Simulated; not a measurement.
Run report: C$_{6}$HSi$_{5}$, single-point calculation (part 1 of 3)

- system: C$_{6}$HSi$_{5}$ (slab, 12 atoms in the cell)
- method: DFT, PBEsol, dispersion d3bj, plane waves, PAW, spin-polarised

The structure derives from an entry of the Crystallography Open Database. Figures and captions count atoms from 1; the log counts them from 0 in places.

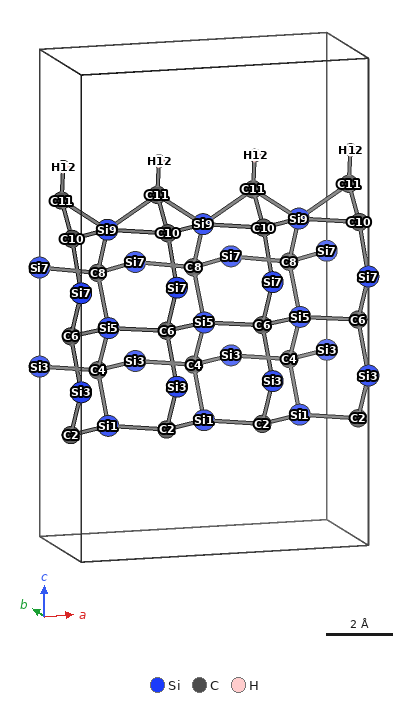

The structure (ball-and-stick view of the 3 × 1 repeat of the cell, with the vacuum cut short, seen slightly off an axis; atoms are numbered from 1 in the order of the input). An atom can appear more than once, as a periodic image.

Input:
```yaml
crystal:
  lattice:
    - [3.0806203173, 0.0, 0.0]
    - [0.0, 4.3566550333, 0.0]
    - [0.0, 0.0, 26.2612406347]
  atoms:
    - { symbol: Si, position: [0.5, 0.5, 0.3236709232] }
    - { symbol: C, position: [0.0, 0.25, 0.3236709232] }
    - { symbol: Si, position: [0.0, 0.0, 0.3823242892] }
    - { symbol: C, position: [0.5, 0.75, 0.3823242892] }
    - { symbol: Si, position: [0.5, 0.4933793507, 0.440459408] }
    - { symbol: C, position: [0.0, 0.2473506213, 0.4415152284] }
    - { symbol: Si, position: [0.0, 0.001684573, 0.5004068016] }
    - { symbol: C, position: [0.5, 0.7542368486, 0.4983326973] }
    - { symbol: Si, position: [0.5, 0.5240121223, 0.5568547644] }
    - { symbol: C, position: [0.0, 0.2197722292, 0.5586222292] }
    - { symbol: C, position: [0.0, 0.4707595699, 0.596662899], spin: 1.0 }
    - { symbol: H, position: [0.0, 0.4339122819, 0.638173261] }
basis:
  ecutwfc: 420
kpoints:
  mp_grid: { grid: [9, 6, 1] }
hamiltonian:
  xc: pbesol
  dispersion: d3bj
scf:
  occupations: { method: gaussian, width: 0.05 }
  mixing: { algorithm: msr1, beta: 0.7 }
output:
  forces: true
  eigenvalues: true
magnetization:
  spin_polarized: true
efield:
  axis: 3
  dipole_correction: true
  ramp_width: 0.04
```

Hardware: 1 thread of Intel Xeon @ 2.90GHz (Ice Lake), 192 GiB of memory available, shared host.

Launch command:
```bash
dft run input.yaml --threads 1 --pin off --max-ram 2560MiB --backend cpu --events-out ev --progress --plain --runs-dir out
```

What the program printed:
```
Engine: dft, x86_64-unknown-linux-gnu
Pseudopotentials: kind: paw
Pseudopotential: Si, paw, valence charge 4, recommended cutoff 420 eV (normal), Si.paw
Pseudopotential: C, paw, valence charge 4, recommended cutoff 420 eV (normal), C.paw
Pseudopotential: H, paw, valence charge 1, recommended cutoff 420 eV (normal), H.paw
Functional definition: PBEsol
  exchange = pbesol_x
  correlation = pbesol_c
Crystal: 12 atoms, lattice volume = 352.457 Å³
Basis set: ecut = 420 eV, 6859 PW (Γ), exchange–correlation on 48×60×360 points (8 copies of the dense FFT grid, shifted against one another)
Bands: 35, of which v1, the nominal top of the filled ones, is band 23 counted from 1 (22 counted from 0)
Symmetry: 2 space group operations
k-points: 20 of 54 (time reversal used)
Non-local potential: Si, projectors of the file, l = 0: 2, l = 1: 2, l = 2: 2
Non-local potential: C, projectors of the file, l = 0: 2, l = 1: 2, l = 2: 1
Non-local potential: H, projectors of the file, l = 0: 2, l = 1: 1
PAW form: soft (Blöchl's): semilocal exchange-correlation on the pseudo side does not see the compensation charge
PAW frozen core: Si, regenerated for the run's functional, and the local potential with it (the file was generated under x = pbe(κ = 0.804, μ = 0.2195149727645171), c = pbe(β = 0.06672455060314922))
PAW frozen core: C, regenerated for the run's functional, and the local potential with it (the file was generated under x = pbe(κ = 0.804, μ = 0.2195149727645171), c = pbe(β = 0.06672455060314922))
PAW one-centre angular grid: Si, 110 points (default); XC on 64 Gauss nodes
PAW one-centre angular grid: C, 110 points (default); XC on 64 Gauss nodes
PAW one-centre angular grid: H, 110 points (default); XC on 64 Gauss nodes
Initial density: superposition of atomic densities (neutral atoms: chi_scale 0, normalization atom)
Starting moments: Σ|m| = 1 μB on 1 of 12 sites
Initial wavefunctions: pseudopotential atomic-orbital guess
Functional: x = pbesol(κ = 0.804, μ = 0.12345679012345678), c = pbesol(β = 0.046)
```

Time and hardware: the run behind this (12 atoms in its input) needed 2.5 min of wall time on one thread of Intel Xeon Platinum 8375C (Ice Lake). The machine was shared, and the program was a development build.
